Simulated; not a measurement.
# Charge states of V_Br(2) in BaBr₂

A Br vacancy (V_Br(2)) in BaBr₂ (Pnma), in a supercell of 72 atoms, by PBEsol. The number in brackets tells inequivalent sites apart, in the order of the run's input. Zero on the horizontal axis is the valence edge.

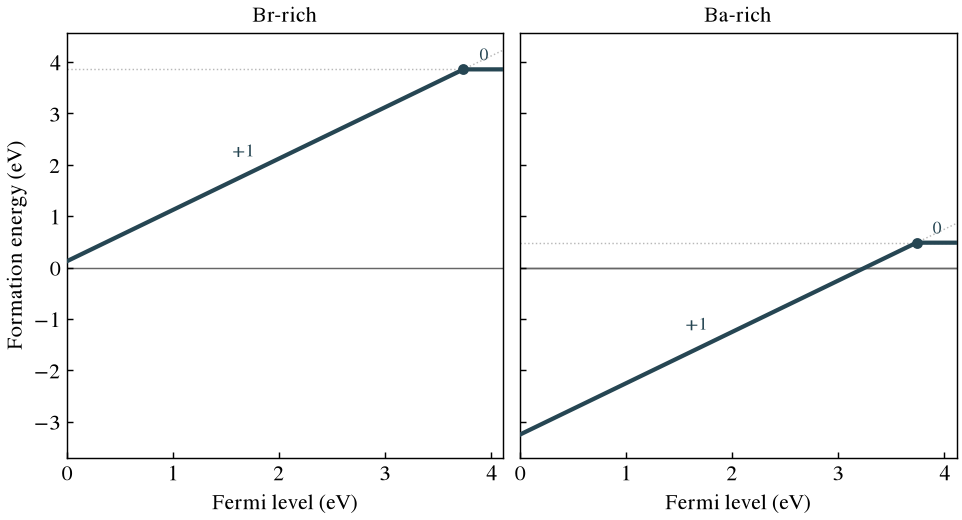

As the Fermi level rises through the gap, the lowest state goes +1 → 0. The transition level is ε(+1/0) = 3.74 eV, counted from the valence edge. Going from Br-rich to Ba-rich conditions lowers all formation energies by 3.38 eV and leaves the transition levels where they are. Dotted lines continue the other charge states. Under Ba-rich conditions the energy falls below zero for some positions of the Fermi level, where the crystal would take up the defect by itself. Each limit is set by that element alone; where another compound of these elements is stable, the true range is narrower. Charge states from +1 to −1 were run. In charge state −1 carriers would sit in a band of the host, so it is left out. PBEsol gives a gap of 4.12 eV, probably less than the measured one, and it can misplace deep levels by an eV or more. Whether BaBr₂ takes this structure at room conditions isn't tested here.

Unless a measurement is named, the values are calculated.

Wall times in the study that this comes from, which may hold more runs than are used here, all on 8 threads of Arm Neoverse V1, shared host:

| run | level | formula | atoms | charge | k-mesh | cutoff | runs | wall time |
| --- | --- | --- | --- | --- | --- | --- | --- | --- |
| relaxation of atoms | PBEsol | Ba24Br47 | 71 | -1 | 1×1×1 | 420 eV | 1 | 2.2 min |
| relaxation of atoms | PBEsol, spin-polarised | Ba24Br47 | 71 | 0 | 1×1×1 | 420 eV | 1 | 3.6 min |
| relaxation of atoms | PBEsol | Ba24Br47 | 71 | +1 | 1×1×1 | 420 eV | 1 | 2.2 min |
| relaxation of atoms | PBEsol, spin-polarised | Ba24Br47 | 71 | -1 | 1×1×1 | 420 eV | 1 | 3.5 min |
| relaxation of atoms | PBEsol | BaBr2 | 36 | 0 | 2×1×1 | 420 eV | 1 | 13 s |
| SCF and bands | PBEsol | BaBr2 | 12 | 0 | 4×6×3 | 420 eV | 2 | 45 s each |
| SCF, from a saved state | PBEsol | Ba24Br47 | 71 | -1 | 2×2×2 | 420 eV | 1 | 3.2 min |
| SCF, from a saved state | PBEsol, spin-polarised | Ba24Br47 | 71 | 0 | 2×2×2 | 420 eV | 3 | 6.3 to 6.8 min each |
| SCF and fields at the nuclei, from a saved state | PBEsol, spin-polarised | Ba24Br47 | 71 | 0 | 2×2×2 | 420 eV | 1 | 5.6 min |
| SCF, from a saved state | PBEsol | Ba24Br47 | 71 | +1 | 2×2×2 | 420 eV | 1 | 3 min |
| SCF and fields at the nuclei, from a saved state | PBEsol, spin-polarised | Ba24Br47 | 71 | -1 | 2×2×2 | 420 eV | 1 | 6 min |
| SCF | PBEsol | BaBr2 | 36 | 0 | 4×2×2 | 420 eV | 1 | 11 s |
| place-levels (post-processing) | PBEsol | Ba24Br47 | 71 | 0 | – | – | 1 | 0.54 s |

Each time is that of one step. Some steps read the files of earlier runs, which need not all be listed here.
